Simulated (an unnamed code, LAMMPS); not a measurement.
## Which site? Ge in place of Si in amorphous Si0.7Ge0.3 (120 atoms)

At which site of amorphous Si0.7Ge0.3 (120 atoms) does Ge in place of Si cost least, and what about the site decides it?

Method: Kohn-Sham DFT, PBE, PAW (set soft_2), plane waves, in the unnamed code.

## (1) Set-up

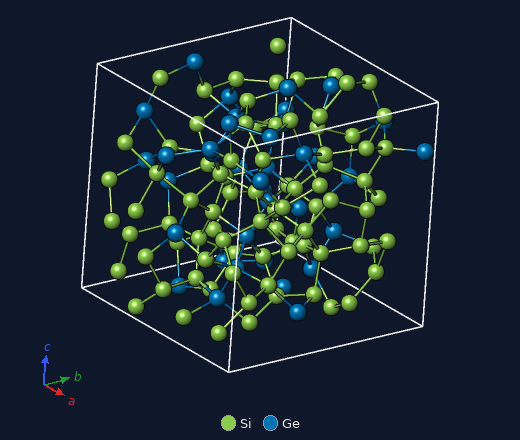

Start, viewed slightly off an axis; silicon green, germanium blue. Bonds to atoms that aren't drawn are left out. Some periodic images of atoms are drawn too.

The cell holds 120 atoms: 84 Si and 36 Ge. Cell: a = 13.770 Å, b = 13.770 Å, c = 13.770 Å, α = 90.0°, β = 90.0°, γ = 90.0°. 120 atoms (84 Si, 36 Ge) placed at random at 3.16 g/cm³, melted at 3500 K for 10 ps at fixed volume with the Tersoff potential (Tersoff, Phys. Rev. B 39, 5566 (1989)). Quenched from 3500 K to 700 K at 30 K/ps and fixed volume, held 5 ps, then minimised at fixed cell.

What the set-up can't give: The quench rate of 30 K/ps is orders of magnitude faster than experiment, which tends to freeze in extra defects. The starting topology of bonds comes from the classical model, and needn't be the one that DFT or experiment would give. The Brillouin zone is sampled at Γ only, in a cell whose shortest periodic width is 14 Å.

## (2) Single point at the start

The forces at the start show how far the geometry lies from a minimum of this functional.

input.yaml reads:

```yaml
crystal:
  lattice:
    - [13.7704, 0.0, 0.0]
    - [0.0, 13.7704, 0.0]
    - [0.0, 0.0, 13.7704]
  atoms:
    - { symbol: Si, position: [0.82817, 0.31382, 0.25925] }
    - { symbol: Si, position: [0.28916, 0.06057, 0.01332] }
    - { symbol: Si, position: [0.19946, 0.93086, 0.08946] }
    - { symbol: Si, position: [0.27107, 0.73087, 0.86859] }
    - { symbol: Si, position: [0.7912, 0.51752, 0.44745] }
    - { symbol: Si, position: [0.28139, 0.0303, 0.44248] }
    - { symbol: Si, position: [0.86604, 0.0414, 0.11582] }
    - { symbol: Si, position: [0.59915, 0.66848, 0.27921] }
    - { symbol: Si, position: [0.40296, 0.2722, 0.1396] }
    - { symbol: Si, position: [0.81139, 0.75902, 0.08202] }
    - { symbol: Si, position: [0.3719, 0.74763, 0.44397] }
    - { symbol: Si, position: [0.75976, 0.11693, 0.47498] }
    - { symbol: Si, position: [0.56412, 0.34667, 0.87447] }
    - { symbol: Si, position: [0.64626, 0.12135, 0.34573] }
    - { symbol: Si, position: [0.9064, 0.74168, 0.53717] }
    - { symbol: Si, position: [0.6327, 0.47762, 0.48946] }
    - { symbol: Si, position: [0.18389, 0.02794, 0.71091] }
    - { symbol: Si, position: [0.43347, 0.45342, 0.90489] }
    - { symbol: Si, position: [0.53923, 0.76905, 0.40934] }
    - { symbol: Si, position: [0.70622, 0.3364, 0.76865] }
    - { symbol: Si, position: [0.30454, 0.35293, 0.26402] }
    - { symbol: Si, position: [0.13106, 0.51374, 0.49473] }
    - { symbol: Si, position: [0.13391, 0.6258, 0.85323] }
    - { symbol: Si, position: [0.08502, 0.60377, 0.16688] }
    - { symbol: Si, position: [0.2091, 0.24323, 0.65548] }
    - { symbol: Si, position: [0.17882, 0.19213, 0.96449] }
    - { symbol: Si, position: [0.7659, 0.62741, 0.31479] }
    - { symbol: Si, position: [0.07723, 0.78567, 0.58427] }
    - { symbol: Si, position: [0.65703, 0.36658, 0.01717] }
    - { symbol: Si, position: [0.90509, 0.15767, 0.24289] }
    - { symbol: Si, position: [0.66309, 0.78422, 0.00289] }
    - { symbol: Si, position: [0.03844, 0.07473, 0.48259] }
    - { symbol: Si, position: [0.56476, 0.62964, 0.5261] }
    - { symbol: Si, position: [0.72658, 0.15555, 0.8105] }
    - { symbol: Si, position: [0.61183, 0.94256, 0.95566] }
    - { symbol: Si, position: [0.04693, 0.14976, 0.06211] }
    - { symbol: Si, position: [0.85594, 0.58765, 0.59257] }
    - { symbol: Si, position: [0.8966, 0.06812, 0.38866] }
    - { symbol: Si, position: [0.81534, 0.88682, 0.74975] }
    - { symbol: Si, position: [0.88076, 0.73503, 0.8038] }
    - { symbol: Si, position: [0.25325, 0.64199, 0.18834] }
    - { symbol: Si, position: [0.78678, 0.90572, 0.18202] }
    - { symbol: Si, position: [0.3416, 0.40296, 0.03976] }
    - { symbol: Si, position: [0.87458, 0.37132, 0.41491] }
    - { symbol: Si, position: [0.30289, 0.46905, 0.51322] }
    - { symbol: Si, position: [0.20321, 0.89177, 0.82229] }
    - { symbol: Si, position: [0.65697, 0.35075, 0.60354] }
    - { symbol: Si, position: [0.41228, 0.09815, 0.12848] }
    - { symbol: Si, position: [0.5214, 0.5217, 0.23096] }
    - { symbol: Si, position: [0.99519, 0.41356, 0.74696] }
    - { symbol: Si, position: [0.1314, 0.33203, 0.26706] }
    - { symbol: Si, position: [0.64524, 0.99642, 0.22246] }
    - { symbol: Si, position: [0.6527, 0.70756, 0.64939] }
    - { symbol: Si, position: [0.51537, 0.76377, 0.75333] }
    - { symbol: Si, position: [0.3073, 0.10584, 0.60535] }
    - { symbol: Si, position: [0.03895, 0.9088, 0.9069] }
    - { symbol: Si, position: [0.12784, 0.03249, 0.33918] }
    - { symbol: Si, position: [0.93681, 0.77199, 0.96274] }
    - { symbol: Si, position: [0.8475, 0.90658, 0.34156] }
    - { symbol: Si, position: [0.72639, 0.9416, 0.48162] }
    - { symbol: Si, position: [0.93841, 0.27232, 0.65677] }
    - { symbol: Si, position: [0.06535, 0.43303, 0.1394] }
    - { symbol: Si, position: [0.35536, 0.50515, 0.18319] }
    - { symbol: Si, position: [0.77144, 0.82616, 0.59849] }
    - { symbol: Si, position: [0.49866, 0.2861, 0.6371] }
    - { symbol: Si, position: [0.42038, 0.20381, 0.50625] }
    - { symbol: Si, position: [0.59011, 0.07306, 0.07663] }
    - { symbol: Si, position: [0.03107, 0.7214, 0.28741] }
    - { symbol: Si, position: [0.7874, 0.5897, 0.14695] }
    - { symbol: Si, position: [0.01584, 0.53323, 0.62764] }
    - { symbol: Si, position: [0.3586, 0.67175, 0.72329] }
    - { symbol: Si, position: [0.39063, 0.01126, 0.28449] }
    - { symbol: Si, position: [0.82801, 0.3692, 0.98364] }
    - { symbol: Si, position: [0.80278, 0.27219, 0.54353] }
    - { symbol: Si, position: [0.34361, 0.97873, 0.87375] }
    - { symbol: Si, position: [0.76607, 0.61097, 0.75817] }
    - { symbol: Si, position: [0.38766, 0.35033, 0.41319] }
    - { symbol: Si, position: [0.63159, 0.67941, 0.86407] }
    [... 36 atom lines left out ...]
    - { symbol: Ge, position: [0.67683, 0.98127, 0.79651] }
    - { symbol: Ge, position: [0.88446, 0.43274, 0.13564] }
    - { symbol: Ge, position: [0.41249, 0.72577, 0.00938] }
    - { symbol: Ge, position: [0.75183, 0.11169, 0.99325] }
    - { symbol: Ge, position: [0.11835, 0.17048, 0.79868] }
    - { symbol: Ge, position: [0.95592, 0.98327, 0.76667] }
kpoints:
  mp_grid: { grid: [1, 1, 1] }
hamiltonian:
  xc: pbe
scf:
  occupations: { method: fermi_dirac, width: 0.025 }
output:
  forces: true
```

Run with:

```sh
dft run input.yaml --threads 4 --pin off --max-ram 15872MiB --backend cpu --events-out ev --progress --plain --runs-dir out
```

Numbers of over 12 decimals in the logs are rounded to 6 here.

What it wrote:

```text
[...]
Pseudopotentials: kind: paw
Pseudopotential: Si, paw, valence charge 4, recommended cutoff 420 eV (normal), Si.paw
Pseudopotential: Ge, paw, valence charge 14, recommended cutoff 420 eV (normal), Ge.paw
[... 5 lines on functional and potentials left out ...]
Crystal: 120 atoms, lattice volume = 2611.197 Å³
Basis set: ecut = 420 eV, 50883 PW (Γ), exchange–correlation on 192×192×192 points (8 copies of the dense FFT grid, shifted against one another)
Bands: 540, of which v1, the nominal top of the filled ones, is band 420 counted from 1 (419 counted from 0)
Symmetry: 1 space group operations
Space group: P1 (ITA 1), of the structure as read, at distance tolerance 1.4e-4 Å
k-points: 1
[... 5 lines on functional and potentials left out ...]
Initial density: superposition of atomic densities (neutral atoms: chi_scale 0, normalization atom), corrected by the library's trained network
Initial wavefunctions: pseudopotential atomic-orbital guess
[...]
SCF iter   1: F=—  HF=-207995.000305 eV  |F-HF|=—  |Δ(HF+E_count)|=         —  Δρ=3.52e-3  dr2=1.41e0  ethr=1.77e-3  ⟨swp⟩=6.0  Hψ=2172  notcnv=0  defer=28
preconditioner: auto → LDOS  [insulator: Δε(μ)=0.086 eV  Ē_g=7.526 eV  σ=0.025 eV  W_gap=0.69  n_scr=484 (ndim 8)  ℏωp=15.9 eV  f_vac=0.021  D(μ)=27.09/eV (n_scr^D=122)  ε∞_Penn≈5.5  β→1.0]
[...]
SCF iter   9: F=—  HF=-207994.819772 eV  |F-HF|=—  |Δ(HF+E_count)|=   4.05e-8  Δρ=1.24e-6  dr2=1.07e-7  ethr=9.69e-11  ⟨swp⟩=2.0  Hψ=651  notcnv=0  defer=97
SCF iter  10: F=-207994.819772 eV  HF=-207994.819772 eV  |F-HF|=1.36e-8  |Δ(HF+E_count)|=   4.86e-9  Δρ=5.05e-7  dr2=1.91e-8  ethr=1.19e-11  ⟨swp⟩=3.0  Hψ=1290  notcnv=0
SCF 1 converged in 10 iterations: F = -207994.819772 eV  dr2 = 1.91e-8
[...]
SCF converged after 10 iterations
Free energy (F): -207994.819772 eV
Harris-Foulkes:  -207994.819772 eV  (|F-HF|=1.36e-8)
Internal energy: -207994.744064 eV  (E = F + TS)
E sigma→0 (E₀):  -207994.781918 eV
Entropy (-TS):   -0.075708 eV (-0.631 meV/atom)
Fermi energy:    6.665228 eV
--- Per-component energies (eV) ---
[...]
Σ components = -207994.819772   (vs F -207994.819772, Δ=0.00e0)
--- Forces (eV/Å), atoms counted from 1 ---
  atom   1  Si    -0.19193873    -0.07763112     0.16989066
  atom   2  Si    -0.00637185     0.20868198     0.08377692
  atom   3  Si    -0.26304890     0.27702755    -0.19201578
  atom   4  Si     0.06453108    -0.21770179    -0.42973644
[...]
atom 120  Ge    -0.02048277    -0.04571385     0.13661686
  max |Σ_I F_I| component: 2.52e-5 eV/Å
```

Run time: 44 s. Hardware: 4 threads of Intel Xeon Platinum 8259CL at 2.50GHz (Skylake/Cascade Lake), shared host; peak memory 3.7 GiB.

The column dr2 measures how far the density is from self-consistency, as an energy; F and HF (Harris–Foulkes) agree once it is small.

The r.m.s. force at the start is 0.26 eV/Å.

## (3) Relaxation

With the cell held, the atoms are moved downhill towards a nearby minimum.

input.yaml reads:

```yaml
crystal:
  lattice:
    - [13.7704, 0.0, 0.0]
    - [0.0, 13.7704, 0.0]
    - [0.0, 0.0, 13.7704]
  atoms:
    [... the 120 atom lines of step 2 ...]
kpoints:
  mp_grid: { grid: [1, 1, 1] }
hamiltonian:
  xc: pbe
scf:
  occupations: { method: fermi_dirac, width: 0.025 }
output:
  forces: true
relax:
  f_tol: 0.05
  max_steps: 120
```

What it wrote:

```text
[...]
Crystal: 120 atoms, lattice volume = 2611.197 Å³
Basis set: ecut = 420 eV, 50883 PW (Γ), exchange–correlation on 192×192×192 points (8 copies of the dense FFT grid, shifted against one another)
Bands: 540, of which v1, the nominal top of the filled ones, is band 420 counted from 1 (419 counted from 0)
Symmetry: 1 space group operations
[...]
k-points: 1
[...]
SCF iter   1: F=—  HF=-207995.000306 eV  |F-HF|=—  |Δ(HF+E_count)|=         —  Δρ=3.52e-3  dr2=1.41e0  ethr=1.77e-3  ⟨swp⟩=6.0  Hψ=2172  notcnv=0  defer=28
[...]
SCF iter   5: F=—  HF=-207994.819792 eV  |F-HF|=—  |Δ(HF+E_count)|=   1.85e-4  Δρ=6.28e-5  dr2=2.53e-4  ethr=2.86e-7  ⟨swp⟩=2.0  Hψ=815  notcnv=0  defer=97
SCF iter   6: F=-207994.819750 eV  HF=-207994.819775 eV  |F-HF|=2.47e-5  |Δ(HF+E_count)|=   1.74e-5  Δρ=2.30e-5  dr2=3.48e-5  ethr=7.44e-9  ⟨swp⟩=2.0  Hψ=1621  notcnv=0
SCF 1 converged in 6 iterations: F = -207994.819750 eV  dr2 = 3.48e-5
[...]
relax step   1: F+E_penalty+E_count = -207994.81974981 eV  Δ(F+E_penalty+E_count) = +0.000e0 eV  max|allowed force component| = 8.680e-1 eV/Å  Δτ_max = 0.0000 Å  (6 SCF iters, dr2 threshold 6.25e-5 eV, accepted)
[...]
relax step   2: F+E_penalty+E_count = -207996.83176428 eV  Δ(F+E_penalty+E_count) = -2.012e0 eV  max|allowed force component| = 5.043e-1 eV/Å  Δτ_max = 0.1946 Å  (6 SCF iters, dr2 threshold 4.71e-5 eV, accepted)
[...]
relax step   3: F+E_penalty+E_count = -207997.36392530 eV  Δ(F+E_penalty+E_count) = -5.322e-1 eV  max|allowed force component| = 4.759e-1 eV/Å  Δτ_max = 0.1568 Å  (6 SCF iters, dr2 threshold 1.59e-5 eV, accepted)
relax step   4: F+E_penalty+E_count = -207997.55309636 eV  Δ(F+E_penalty+E_count) = -1.892e-1 eV  max|allowed force component| = 6.494e-1 eV/Å  Δτ_max = 0.2000 Å  (6 SCF iters, dr2 threshold 7.65e-5 eV, accepted)
relax step   5: F+E_penalty+E_count = -207997.72563569 eV  Δ(F+E_penalty+E_count) = -1.725e-1 eV  max|allowed force component| = 2.795e-1 eV/Å  Δτ_max = 0.1083 Å  (6 SCF iters, dr2 threshold 1.00e-4 eV, accepted)
relax step   6: F+E_penalty+E_count = -207997.72984288 eV  Δ(F+E_penalty+E_count) = -4.207e-3 eV  max|allowed force component| = 2.005e-1 eV/Å  Δτ_max = 0.2000 Å  (6 SCF iters, dr2 threshold 1.45e-5 eV, accepted)
relax step   7: F+E_penalty+E_count = -207997.80181098 eV  Δ(F+E_penalty+E_count) = -7.197e-2 eV  max|allowed force component| = 6.899e-2 eV/Å  Δτ_max = 0.1032 Å  (6 SCF iters, dr2 threshold 7.45e-6 eV, accepted)
relax step   8: F+E_penalty+E_count = -207997.80953252 eV  Δ(F+E_penalty+E_count) = -7.722e-3 eV  max|allowed force component| = 5.225e-2 eV/Å  Δτ_max = 0.0372 Å  (7 SCF iters, accepted)
relax step   9: F+E_penalty+E_count = -207997.81494947 eV  Δ(F+E_penalty+E_count) = -5.417e-3 eV  max|allowed force component| = 4.271e-2 eV/Å  Δτ_max = 0.0346 Å  (7 SCF iters, accepted)
[...]
relax step  10: F+E_penalty+E_count = -207997.81982010 eV  Δ(F+E_penalty+E_count) = -4.871e-3 eV  max|allowed force component| = 2.889e-2 eV/Å  Δτ_max = 0.0673 Å  (7 SCF iters, accepted)
SCF converged after 7 iterations
Free energy (F): -207997.819820 eV
[...]
Internal energy: -207997.805592 eV  (E = F + TS)
E sigma→0 (E₀):  -207997.812706 eV
Entropy (-TS):   -0.014228 eV (-0.119 meV/atom)
Fermi energy:    6.628084 eV
[...]
Σ components = -207997.819820   (vs F -207997.819820, Δ=0.00e0)
--- Forces (eV/Å), atoms counted from 1 ---
  atom   1  Si     0.00446820    -0.00133370    -0.00080390
  atom   2  Si     0.00142306    -0.00376627     0.00087382
  atom   3  Si    -0.00083725     0.00063033    -0.00266086
  atom   4  Si     0.00230825     0.00032157    -0.00056599
[...]
atom 120  Ge    -0.00438877     0.00002297     0.00286050
  max |Σ_I F_I| component: 5.72e-5 eV/Å
--- Relaxed structure (10 steps of the walk, 10 accepted, 0 SCFs on fresh bases) ---
  F+E_penalty+E_count = -207997.81982010 eV   max|allowed force component| = 2.889e-2 eV/Å
  atoms:
    - { symbol: Si, position: [0.829758, 0.308887, 0.251554] }
    - { symbol: Si, position: [0.288323, 0.061399, 0.021405] }
    - { symbol: Si, position: [0.198284, 0.931046, 0.099810] }
    - { symbol: Si, position: [0.260506, 0.726345, 0.847875] }
[...]
- { symbol: Ge, position: [0.953661, 0.981841, 0.758227] }
```

Run time: 4.8 min. Hardware: 4 threads; peak memory 3.7 GiB; 18 min of CPU time.

The relaxation converged after 10 steps, 3.00 eV below its start, with a largest force component of 0.029 eV/Å.

## (4) Single point at the relaxed geometry

One more single point at the end of the walk gives the fuller output and checks the residual forces.

input.yaml reads:

```yaml
crystal:
  lattice:
    - [13.7704, 0.0, 0.0]
    - [0.0, 13.7704, 0.0]
    - [0.0, 0.0, 13.7704]
  atoms:
    - { symbol: Si, position: [0.82976, 0.30889, 0.25155] }
    - { symbol: Si, position: [0.28832, 0.0614, 0.0214] }
    - { symbol: Si, position: [0.19828, 0.93105, 0.09981] }
    - { symbol: Si, position: [0.26051, 0.72634, 0.84788] }
    - { symbol: Si, position: [0.79363, 0.50913, 0.42992] }
    - { symbol: Si, position: [0.27653, 0.03968, 0.40755] }
    [... 108 atom lines left out ...]
    - { symbol: Ge, position: [0.67889, 0.9853, 0.79737] }
    - { symbol: Ge, position: [0.8866, 0.43574, 0.1306] }
    - { symbol: Ge, position: [0.42109, 0.7339, 0.02782] }
    - { symbol: Ge, position: [0.75378, 0.14354, 0.99502] }
    - { symbol: Ge, position: [0.14494, 0.15546, 0.79397] }
    - { symbol: Ge, position: [0.95366, 0.98184, 0.75823] }
kpoints:
  mp_grid: { grid: [1, 1, 1] }
hamiltonian:
  xc: pbe
scf:
  occupations: { method: fermi_dirac, width: 0.025 }
output:
  forces: true
  stress: true
  populations: intrinsic
  dos:
    method: { smearing: { sigma: 0.08 } }
    de: 0.1
    projected: { site_lists: { Ge: [Ge], Si: [Si] } }
  eigenvalues: true
  write_density: true
  write_potential: true
  volumetric_format: npy
  elf: true
```

What it wrote:

```text
[...]
Crystal: 120 atoms, lattice volume = 2611.197 Å³
Basis set: ecut = 420 eV, 50883 PW (Γ), exchange–correlation on 192×192×192 points (8 copies of the dense FFT grid, shifted against one another)
Bands: 540, of which v1, the nominal top of the filled ones, is band 420 counted from 1 (419 counted from 0)
Symmetry: 1 space group operations
[...]
k-points: 1
[...]
SCF iter   1: F=—  HF=-207997.966525 eV  |F-HF|=—  |Δ(HF+E_count)|=         —  Δρ=3.30e-3  dr2=9.23e-1  ethr=1.77e-3  ⟨swp⟩=6.0  Hψ=2181  notcnv=0  defer=31
[...]
SCF iter  10: F=-207997.819820 eV  HF=-207997.819820 eV  |F-HF|=8.29e-9  |Δ(HF+E_count)|=   1.23e-7  Δρ=6.29e-7  dr2=2.07e-8  ethr=1.19e-11  ⟨swp⟩=16.0  Hψ=3967  notcnv=0
SCF 1 converged in 10 iterations: F = -207997.819820 eV  dr2 = 2.07e-8
[...]
SCF converged after 10 iterations
Free energy (F): -207997.819820 eV
[...]
Internal energy: -207997.805598 eV  (E = F + TS)
E sigma→0 (E₀):  -207997.812709 eV
Entropy (-TS):   -0.014222 eV (-0.119 meV/atom)
Fermi energy:    6.628090 eV
[...]
--- Forces (eV/Å), atoms counted from 1 ---
  atom   1  Si     0.00443921    -0.00138470    -0.00029298
  atom   2  Si     0.00191125    -0.00392969     0.00163981
  atom   3  Si    -0.00025680     0.00005424    -0.00283111
  atom   4  Si     0.00161277     0.00058092    -0.00037046
  atom   5  Si     0.00408337    -0.00154370     0.00241500
  atom   6  Si     0.01292884     0.00852415     0.02673364
  atom   7  Si     0.01076903     0.00054404    -0.00102498
  atom   8  Si     0.00075602     0.00542501     0.00095832
  atom   9  Si     0.00437085    -0.00177139    -0.00221105
  atom  10  Si    -0.00063916    -0.00284180     0.00047211
  atom  11  Si     0.00203763     0.00264223     0.00618361
  atom  12  Si    -0.00202151     0.00140526     0.00239628
  atom  13  Si    -0.00468650    -0.00026512     0.00290097
  atom  14  Si    -0.00977298    -0.00333188     0.00213713
[...]
atom 119  Ge    -0.00751767     0.00139096    -0.00665411
  atom 120  Ge    -0.00396286     0.00032387     0.00245920
  max |Σ_I F_I| component: 2.56e-5 eV/Å
--- Stress (GPa, compression-positive) ---
       -0.861589       0.751888       0.177166
        0.751888      -1.820960       0.033404
        0.177166       0.033404      -0.610860
  P = ⅓ Tr σ = -1.0978 GPa (-10.978 kbar)
--- Band table (eV) ---
[...]
--- intrinsic populations: 120 sites ---
  site symbol       q [e]
     0     Si      3.9461
     1     Si      3.9785
     2     Si      3.9400
[...]
119     Ge     14.0149
  spilling = -0.000000 (of n_electrons = 840.000000)
```

Wall time 76 s (4 threads); peak memory 3.8 GiB.

The run gave:

- free energy: -207997.8198 eV
- free energy per atom: -1733.3152 eV/atom
- SCF cycles: 10
- pressure: -1.098 GPa
- r.m.s. force component: 0.00573 eV/Å
- longest force: 0.03793 eV/Å
- Fermi energy: 6.628 eV
- gap (highest filled to lowest empty level): 0.1715 eV
- levels partly filled by over 2 per cent: 2

[end of part 1 of 2]

[Logs are printed without paths, hosts, clocks, repeated set-up lines and the standing remarks that a program may print on its own settings, such as how far it seeks lower states.]

[Hosts, paths, dates, database ids (printed as entryN), source tags and the programs' standing remarks are cut or masked in the printed files.]
